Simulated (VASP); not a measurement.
# HgSe: electron bands, by element

HgSe, cubic, space group F4̄3m (No. 216), a = 6.072 Å. Calculated in VASP with the TB-mBJ functional (a plane-wave cutoff of 350 eV and 6 × 6 × 6 k-points). The size of the dots shows how much of each state lies on each element, as shares of the weight projected on atoms.

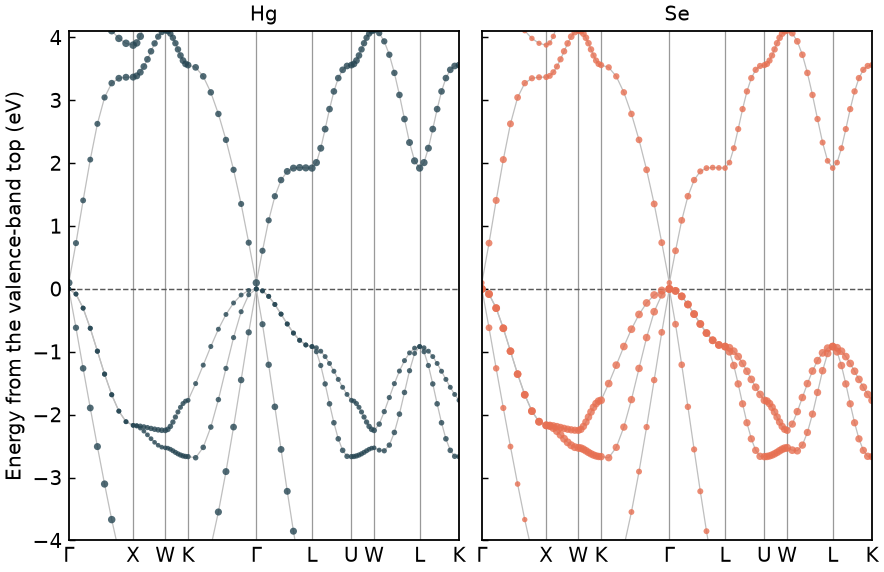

At the valence-band top, at Γ, 72 % of the weight lies on Se and 28 % on Hg. At the conduction-band bottom, at Γ, 64 % of the weight lies on Hg and 36 % on Se. Both band edges lie at Γ on this path. The gap is 0.10 eV and direct on this path, to within 0.01 eV. Spin–orbit coupling is left out; with Hg in the crystal it would split and shift some of these bands, gaps included.

Run time: 29 s on 4 MPI ranks of AMD EPYC 7R43 (Zen 3), shared host (VASP, SCF and bands, TB-mBJ, HgSe, 2 atoms, k-mesh 6×6×6, cutoff 350 eV).
